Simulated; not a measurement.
# Relaxation around Br on the O site in ZnO

Br on the O site in ZnO, a crystal with space group P6₃mc: charge state −1, in a supercell of 72 atoms whose total spin moment was set to 2 μB. The atoms were relaxed with r²SCAN.

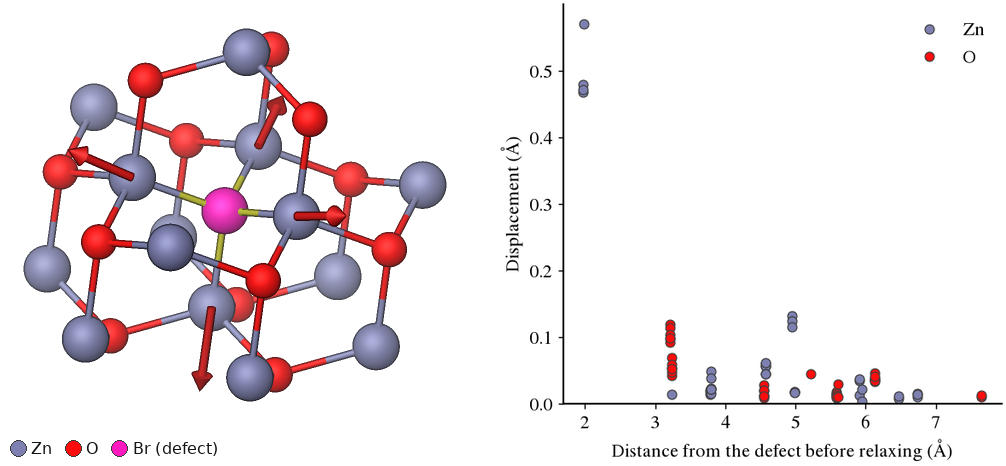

Left: the surroundings of the defect before relaxing, with arrows 3 times as long as the displacements. Right: how far each other atom moves.

The nearest neighbours of the Br atom are four Zn. Their distance from it grows from 1.97 to 2.47 Å on average. The largest displacement of another atom is 0.57 Å; beyond 4.9 Å, half the shortest distance between a defect and its periodic image, no atom moves by more than 0.14 Å.

Cost of the run (relaxation of atoms, r2SCAN, spin-polarised, Zn36BrO35, 72 atoms, charge -1, k-mesh 1×1×1, cutoff 500 eV): 10 min of wall time on 4 threads of Arm Neoverse V1, shared host.
